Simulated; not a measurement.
## Geometry relaxation, with input and output: Al2Ru (part 1 of 2)

- system: Al2Ru (I4/mmm, 3 atoms in the cell)
- method: DFT r2SCAN, scalar-relativistic, plane waves, PAW, no spin polarisation

The structure derives from a Materials Project entry. It belongs to a series of runs on one base structure; here: relaxed ecut: 300 eV.

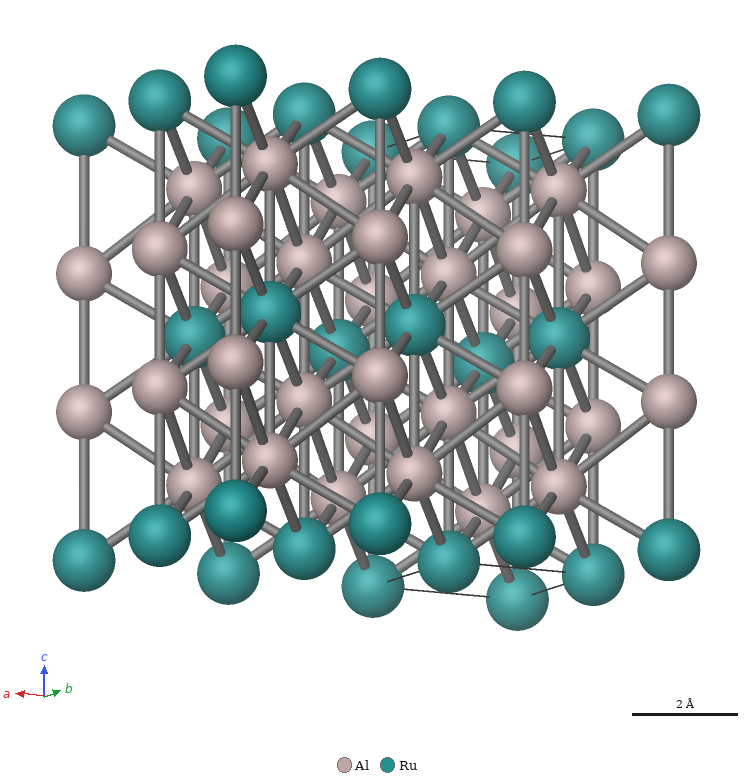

**Figure 1.** The input geometry (ball-and-stick view of the cell 2 times as large as that of the calculation, set on its symmetry axes, repeated 3 × 2 × 1, seen at an oblique angle).

## Input
```yaml
crystal:
  lattice:
    - [-1.56042162, 1.56042162, 4.22180559]
    - [1.56042162, -1.56042162, 4.22180559]
    - [1.56042162, 1.56042162, -4.22180559]
  atoms:
    - { symbol: Al, position: [0.65920219, 0.65920219, 0.0] }
    - { symbol: Al, position: [0.34079781, 0.34079781, 0.0] }
    - { symbol: Ru, position: [0.0, 0.0, 0.0] }
basis:
  ecutwfc: 300
kpoints:
  mp_grid: { grid: [18, 18, 18] }
hamiltonian:
  xc: r2scan
scf:
  occupations: { method: gaussian, width: 0.1 }
output:
  forces: true
  stress: true
  eigenvalues: true
relax:
  adjacent_minimum: "off"
  f_tol: 0.01
  max_steps: 60
  cell: { stress_tol: 0.05 }
```

Launch command:
```bash
dft run input.yaml --threads 1 --pin off --max-ram 2560MiB --backend cpu --events-out ev --progress --plain --runs-dir out
```

## Output
```
Warning: basis.ecutwfc = 300 eV is below the records' recommended 500 eV, and the density's cutoff is lower with it unless basis.ecutrho_ratio is high enough to keep the records' density cutoff: compare with a run at a higher cutoff
basis.fft_grid_basis auto: the FFT boxes are laid along the combinations [[1, 0, 1], [0, 1, 1], [0, 0, 1]] of the cell's own vectors, 3.121, 3.121 and 4.764 Å long. The dense box has 18×18×27 points. Along the cell's own vectors, as sized, it would have 27×27×27, 2.25 times as many. Of the 16 symmetry operations that the crystal satisfies within crystal.symmetry.tolerance (time reversal apart; of a slab, those that keep its plane) the dense box along the cell's own vectors carries 16, and the one as laid loses 12 of those. basis.fft_grid_basis: typed keeps the cell's own vectors: state it where this run's energies or levels are differenced outside the engine with another run's, or held beside a run that keeps those vectors.
Engine: dft, x86_64-unknown-linux-gnu
Pseudopotentials: kind: paw
Pseudopotential: Al, paw, valence charge 3, recommended cutoff 500 eV (meta_gga), Al.paw
Pseudopotential: Ru, paw, valence charge 16, recommended cutoff 500 eV (meta_gga), Ru.paw
Functional definition: r2SCAN
  parameter k0 = 0.174
  parameter k1 = 0.065
  parameter a1 = 4.9479
  exchange = r2scan_x(k0 = k0, k1 = k1, a1 = a1)
  correlation = r2scan_c
Crystal: 3 atoms, lattice volume = 41.119 Å³
Basis set: ecut = 300 eV, 479 PW (Γ), FFT grids on a1+a3, a2+a3, a3, exchange–correlation on 72×72×108 points (64 copies of the dense FFT grid, shifted against one another)
Bands: 15, of which v1, the nominal top of the filled ones, is band 11 counted from 1 (10 counted from 0)
Symmetry: 16 space group operations
Space group: I4/mmm (ITA 139), of the structure as read, at distance tolerance 3.5e-5 Å
k-points: 480 of 5832
Non-local potential: Al, projectors of the file, l = 0: 2, l = 1: 2, l = 2: 1
Non-local potential: Ru, projectors of the file, l = 0: 3, l = 1: 2, l = 2: 2, l = 3: 1
PAW form: soft (Blöchl's): semilocal exchange-correlation on the pseudo side does not see the compensation charge
PAW frozen core: Al, regenerated for the run's functional (the file was generated under x = pbe(κ = 0.804, μ = 0.2195149727645171), c = pbe(β = 0.06672455060314922))
PAW frozen core: Ru, regenerated for the run's functional (the file was generated under x = pbe(κ = 0.804, μ = 0.2195149727645171), c = pbe(β = 0.06672455060314922))
PAW one-centre angular grid: Al, 302 points (default); XC on 160 Gauss nodes
PAW one-centre angular grid: Ru, 590 points (default); XC on 160 Gauss nodes
Initial density: superposition of atomic densities (neutral atoms: chi_scale 0, normalization atom), corrected by the library's trained network
Initial wavefunctions: pseudopotential atomic-orbital guess
Functional: x = r2scan, c = r2scan; τ floored in thin density (d = 2e-4 eV/Å³)
SCF iter   1: F=—  HF=-6973.496643 eV  |F-HF|=—  |Δ(HF+E_count)|=         —  Δρ=1.23e-2  dr2=2.87e-2  dr2_τ=4.16e-2  ethr=1.77e-3  ⟨swp⟩=5.2  Hψ=37996  notcnv=0
preconditioner: auto → none  [insulator: Δε(μ)=0.119 eV  Ē_g=7.803 eV  σ=0.100 eV  W_gap=0.59  n_scr=10 (ndim 8)  ℏωp=21.7 eV  f_vac=0.000  D(μ)=0.07/eV (n_scr^D=0)  ε∞_Penn≈8.7]
SCF iter   2: F=—  HF=-6973.521422 eV  |F-HF|=—  |Δ(HF+E_count)|=   2.48e-2  Δρ=5.98e-3  dr2=1.66e-2  dr2_τ=1.20e-3  ethr=1.31e-4  ⟨swp⟩=2.1  Hψ=16767  notcnv=0
SCF iter   3: F=—  HF=-6973.523085 eV  |F-HF|=—  |Δ(HF+E_count)|=   1.66e-3  Δρ=6.42e-3  dr2=2.28e-2  dr2_τ=2.18e-3  ethr=7.52e-5  ⟨swp⟩=2.0  Hψ=11165  notcnv=0
SCF iter   4: F=—  HF=-6973.519626 eV  |F-HF|=—  |Δ(HF+E_count)|=   3.46e-3  Δρ=9.68e-4  dr2=1.26e-4  dr2_τ=2.28e-5  ethr=7.52e-5  ⟨swp⟩=2.3  Hψ=10278  notcnv=0
SCF iter   5: F=—  HF=-6973.519688 eV  |F-HF|=—  |Δ(HF+E_count)|=   6.27e-5  Δρ=3.15e-4  dr2=1.24e-5  dr2_τ=2.41e-6  ethr=5.74e-7  ⟨swp⟩=2.4  Hψ=12707  notcnv=0
SCF iter   6: F=—  HF=-6973.519700 eV  |F-HF|=—  |Δ(HF+E_count)|=   1.12e-5  Δρ=4.35e-5  dr2=3.52e-7  dr2_τ=1.45e-8  ethr=5.63e-8  ⟨swp⟩=2.6  Hψ=11485  notcnv=0
SCF iter   7: F=-6973.519700 eV  HF=-6973.519700 eV  |F-HF|=5.97e-9  |Δ(HF+E_count)|=   1.55e-7  Δρ=8.38e-6  dr2=2.19e-8  dr2_τ=1.47e-9  ethr=4.55e-10  ⟨swp⟩=4.9  Hψ=32649  notcnv=0
SCF 1 converged in 7 iterations: F = -6973.519700 eV  dr2 = 2.19e-8
  greatest PAW one-centre occupation: 1.001 electrons in one spin orbital (limit 2), on the Ru atom at site 2 (counted from 0), in its partial waves of l = 0
relax step   1: F+E_penalty+E_count = -6973.51969975 eV  Δ(F+E_penalty+E_count) = +0.000e0 eV  max|allowed force component| = 4.954e-4 eV/Å  Δτ_max = 0.0000 Å  P = +0.856 GPa  Ω = 41.119 Å³  (7 SCF iters, dr2 threshold 1.00e-7 eV, accepted)
Crystal: 3 atoms, lattice volume = 41.358 Å³
Initial density: handed on by an earlier stage of this run
Initial wavefunctions: those handed on with the density
iter 1 solved again at ethr=7.46e-7 eV; its pass at ethr=3.10e-3 eV (dr2=1.64e-4 eV) is discarded
SCF iter   1: F=—  HF=-6973.506417 eV  |F-HF|=—  |Δ(HF+E_count)|=         —  Δρ=6.07e-4  dr2=1.63e-4  dr2_τ=7.96e-4  ethr=7.46e-7  ⟨swp⟩=2.0  Hψ=42003  notcnv=0
preconditioner: auto → Kerker (q_TF=auto, 2.456 Å⁻¹)  [metal: Δε(μ)=0.060 eV  Ē_g=7.762 eV  σ=0.100 eV  W_gap=0.33  n_scr=10 (ndim 8)  ℏωp=21.6 eV  f_vac=0.000  D(μ)=0.11/eV (n_scr^D=0)]
SCF iter   2: F=—  HF=-6973.507341 eV  |F-HF|=—  |Δ(HF+E_count)|=   9.24e-4  Δρ=2.87e-4  dr2=1.43e-5  dr2_τ=6.18e-6  ethr=7.41e-7  ⟨swp⟩=2.0  Hψ=12480  notcnv=0
SCF iter   3: F=—  HF=-6973.507341 eV  |F-HF|=—  |Δ(HF+E_count)|=   2.12e-7  Δρ=1.37e-4  dr2=3.91e-6  dr2_τ=2.75e-7  ethr=6.50e-8  ⟨swp⟩=1.0  Hψ=7200  notcnv=0
SCF iter   4: F=-6973.507342 eV  HF=-6973.507342 eV  |F-HF|=2.55e-8  |Δ(HF+E_count)|=   2.77e-7  Δρ=1.70e-5  dr2=1.10e-7  dr2_τ=2.50e-9  ethr=1.36e-9  ⟨swp⟩=3.0  Hψ=29123  notcnv=0
SCF 2 converged in 4 iterations: F = -6973.507342 eV  dr2 = 1.10e-7
relax step   2: F+E_penalty+E_count = -6973.50734160 eV  Δ(F+E_penalty+E_count) = +1.236e-2 eV  max|allowed force component| = 2.206e-2 eV/Å  Δτ_max = 0.0009 Å  P = -0.498 GPa  Ω = 41.358 Å³  energy of the carried Pulay correction = -1.261e-2 eV  (4 SCF iters, dr2 threshold 3.00e-7 eV, accepted)
Crystal: 3 atoms, lattice volume = 41.268 Å³
iter 1 solved again at ethr=1.22e-7 eV; its pass at ethr=3.10e-3 eV (dr2=2.69e-5 eV) is discarded
SCF iter   1: F=—  HF=-6973.512149 eV  |F-HF|=—  |Δ(HF+E_count)|=         —  Δρ=2.41e-4  dr2=2.52e-5  dr2_τ=1.17e-4  ethr=1.22e-7  ⟨swp⟩=2.0  Hψ=41598  notcnv=0
preconditioner: auto → Kerker (q_TF=auto, 2.457 Å⁻¹)  [metal: Δε(μ)=0.063 eV  Ē_g=7.776 eV  σ=0.100 eV  W_gap=0.34  n_scr=10 (ndim 8)  ℏωp=21.6 eV  f_vac=0.000  D(μ)=0.10/eV (n_scr^D=0)]
SCF iter   2: F=—  HF=-6973.512282 eV  |F-HF|=—  |Δ(HF+E_count)|=   1.33e-4  Δρ=1.10e-4  dr2=1.97e-6  dr2_τ=9.25e-7  ethr=1.14e-7  ⟨swp⟩=2.0  Hψ=12480  notcnv=0
SCF iter   3: F=—  HF=-6973.512282 eV  |F-HF|=—  |Δ(HF+E_count)|=   6.26e-9  Δρ=5.05e-5  dr2=4.94e-7  dr2_τ=3.85e-8  ethr=1.36e-9  ⟨swp⟩=5.0  Hψ=32887  notcnv=0
SCF iter   4: F=-6973.512282 eV  HF=-6973.512282 eV  |F-HF|=1.03e-9  |Δ(HF+E_count)|=   3.25e-8  Δρ=6.74e-6  dr2=1.40e-8  dr2_τ=3.41e-10  ethr=1.36e-9  ⟨swp⟩=4.0  Hψ=23675  notcnv=0
SCF 3 converged in 4 iterations: F = -6973.512282 eV  dr2 = 1.40e-8
relax step   3: F+E_penalty+E_count = -6973.51228238 eV  Δ(F+E_penalty+E_count) = -4.941e-3 eV  max|allowed force component| = 4.172e-3 eV/Å  Δτ_max = 0.0007 Å  P = -0.001 GPa  Ω = 41.268 Å³  energy of the carried Pulay correction = -7.859e-3 eV  (4 SCF iters, dr2 threshold 3.00e-7 eV, accepted)
Initial wavefunctions: pseudopotential atomic-orbital guess (no wavefunctions were taken with the density)
iter 1 solved again at ethr=1.06e-7 eV; its pass at ethr=3.10e-3 eV (dr2=2.33e-5 eV) is discarded
SCF iter   1: F=—  HF=-6973.520532 eV  |F-HF|=—  |Δ(HF+E_count)|=         —  Δρ=1.52e-4  dr2=3.29e-6  dr2_τ=2.92e-6  ethr=1.06e-7  ⟨swp⟩=2.9  Hψ=55414  notcnv=0
preconditioner: auto → Kerker (q_TF=auto, 2.457 Å⁻¹)  [metal: Δε(μ)=0.062 eV  Ē_g=7.776 eV  σ=0.100 eV  W_gap=0.34  n_scr=10 (ndim 8)  ℏωp=21.6 eV  f_vac=0.000  D(μ)=0.11/eV (n_scr^D=0)]
SCF iter   2: F=—  HF=-6973.520533 eV  |F-HF|=—  |Δ(HF+E_count)|=   3.35e-7  Δρ=6.87e-5  dr2=7.48e-7  dr2_τ=1.56e-7  ethr=1.49e-8  ⟨swp⟩=3.0  Hψ=12774  notcnv=0
SCF iter   3: F=—  HF=-6973.520532 eV  |F-HF|=—  |Δ(HF+E_count)|=   6.17e-7  Δρ=3.33e-5  dr2=1.65e-7  dr2_τ=4.53e-8  ethr=3.40e-9  ⟨swp⟩=1.0  Hψ=7200  notcnv=0
SCF iter   4: F=—  HF=-6973.520532 eV  |F-HF|=—  |Δ(HF+E_count)|=   4.24e-8  Δρ=1.63e-6  dr2=1.14e-9  dr2_τ=7.94e-11  ethr=7.49e-10  ⟨swp⟩=2.0  Hψ=10370  notcnv=0
SCF iter   5: F=—  HF=-6973.520532 eV  |F-HF|=—  |Δ(HF+E_count)|=  6.18e-11  Δρ=3.18e-7  dr2=4.45e-11  dr2_τ=3.26e-12  ethr=5.19e-12  ⟨swp⟩=2.2  Hψ=11871  notcnv=0
SCF iter   6: F=-6973.520532 eV  HF=-6973.520532 eV  |F-HF|=2.73e-12  |Δ(HF+E_count)|=  3.64e-12  Δρ=5.01e-8  dr2=1.03e-12  dr2_τ=4.56e-14  ethr=1.00e-12  ⟨swp⟩=5.0  Hψ=27640  notcnv=0
SCF 4 converged in 6 iterations: F = -6973.520532 eV  dr2 = 1.03e-12
relax step   4: F+E_penalty+E_count = -6973.52053217 eV  Δ(F+E_penalty+E_count) = -8.250e-3 eV  max|allowed force component| = 4.216e-3 eV/Å  Δτ_max = 0.0000 Å  P = +0.192 GPa  Ω = 41.268 Å³  stress off target by 2.25e-1 GPa  SCF on the basis re-selected at this cell (its energy is not comparable with the rows above)  (6 SCF iters)
basis re-selected at this cell: Δ(F+E_penalty+E_count) = -8.250e-3 eV, ΔP = +0.193 GPa vs the last step (what re-selecting the basis moved, of the pressure what is left beyond the Pulay correction that the steps carried, after the strain that the cell walked since its last selection, with what the two solves' SCF thresholds leave and, on support functions, any second-order correction that the steps lacked; it is no measure of the basis error at this ecutwfc). This SCF's stress stands 2.25e-1 GPa from its target on what of the cell is left free (relax.cell.stress_tol is 5.00e-2 GPa) and its largest allowed force component is 4.22e-3 eV/Å (relax.f_tol is 1.00e-2 eV/Å): not within both, so this SCF does not close the relaxation
Crystal: 3 atoms, lattice volume = 41.300 Å³
iter 1 solved again at ethr=1.05e-8 eV; its pass at ethr=3.10e-3 eV (dr2=2.30e-6 eV) is discarded
SCF iter   1: F=—  HF=-6973.518837 eV  |F-HF|=—  |Δ(HF+E_count)|=         —  Δρ=7.43e-5  dr2=2.18e-6  dr2_τ=1.51e-5  ethr=1.05e-8  ⟨swp⟩=2.0  Hψ=41590  notcnv=0
preconditioner: auto → Kerker (q_TF=auto, 2.456 Å⁻¹)  [metal: Δε(μ)=0.063 eV  Ē_g=7.771 eV  σ=0.100 eV  W_gap=0.34  n_scr=10 (ndim 8)  ℏωp=21.6 eV  f_vac=0.000  D(μ)=0.11/eV (n_scr^D=0)]
SCF iter   2: F=—  HF=-6973.518854 eV  |F-HF|=—  |Δ(HF+E_count)|=   1.72e-5  Δρ=3.73e-5  dr2=2.87e-7  dr2_τ=8.25e-8  ethr=9.89e-9  ⟨swp⟩=2.0  Hψ=12483  notcnv=0
SCF iter   3: F=-6973.518854 eV  HF=-6973.518854 eV  |F-HF|=1.59e-8  |Δ(HF+E_count)|=   4.65e-9  Δρ=1.73e-5  dr2=8.14e-8  dr2_τ=4.16e-9  ethr=5.73e-10  ⟨swp⟩=3.8  Hψ=20502  notcnv=0
SCF 5 converged in 3 iterations: F = -6973.518854 eV  dr2 = 8.14e-8
relax step   5: F+E_penalty+E_count = -6973.51885401 eV  Δ(F+E_penalty+E_count) = +1.678e-3 eV  max|allowed force component| = 3.639e-3 eV/Å  Δτ_max = 0.0001 Å  P = +0.027 GPa  Ω = 41.300 Å³  energy of the carried Pulay correction = -1.704e-3 eV  (3 SCF iters, dr2 threshold 1.26e-7 eV, accepted)
iter 1 solved again at ethr=7.18e-8 eV; its pass at ethr=3.10e-3 eV (dr2=1.58e-5 eV) is discarded
SCF iter   1: F=—  HF=-6973.520723 eV  |F-HF|=—  |Δ(HF+E_count)|=         —  Δρ=3.19e-5  dr2=2.23e-7  dr2_τ=1.87e-7  ethr=7.18e-8  ⟨swp⟩=2.9  Hψ=55878  notcnv=0
preconditioner: auto → Kerker (q_TF=auto, 2.456 Å⁻¹)  [metal: Δε(μ)=0.062 eV  Ē_g=7.771 eV  σ=0.100 eV  W_gap=0.34  n_scr=10 (ndim 8)  ℏωp=21.6 eV  f_vac=0.000  D(μ)=0.11/eV (n_scr^D=0)]
SCF iter   2: F=—  HF=-6973.520723 eV  |F-HF|=—  |Δ(HF+E_count)|=   5.84e-7  Δρ=1.47e-5  dr2=6.24e-8  dr2_τ=8.17e-9  ethr=1.01e-9  ⟨swp⟩=2.8  Hψ=12703  notcnv=0
SCF iter   3: F=—  HF=-6973.520723 eV  |F-HF|=—  |Δ(HF+E_count)|=   1.61e-8  Δρ=7.87e-6  dr2=2.10e-8  dr2_τ=1.69e-9  ethr=2.83e-10  ⟨swp⟩=1.0  Hψ=7200  notcnv=0
SCF iter   4: F=—  HF=-6973.520723 eV  |F-HF|=—  |Δ(HF+E_count)|=   3.07e-9  Δρ=3.73e-6  dr2=3.99e-9  dr2_τ=4.28e-10  ethr=9.53e-11  ⟨swp⟩=1.6  Hψ=8947  notcnv=0
SCF iter   5: F=—  HF=-6973.520723 eV  |F-HF|=—  |Δ(HF+E_count)|=  7.82e-10  Δρ=7.75e-7  dr2=2.10e-10  dr2_τ=1.61e-11  ethr=1.81e-11  ⟨swp⟩=2.1  Hψ=10251  notcnv=0
SCF iter   6: F=-6973.520723 eV  HF=-6973.520723 eV  |F-HF|=1.82e-12  |Δ(HF+E_count)|=  2.73e-11  Δρ=7.88e-8  dr2=2.55e-12  dr2_τ=1.94e-13  ethr=1.00e-12  ⟨swp⟩=3.9  Hψ=32256  notcnv=0
SCF 6 converged in 6 iterations: F = -6973.520723 eV  dr2 = 2.55e-12
```

The r2SCAN cell relaxation behind this (3 atoms in its input) needed 58 s of wall time on one thread of Intel Xeon 6975P-C (Granite Rapids), with a peak memory of 0.53 GiB. The host was shared, so the time is rough. The program was a development build.
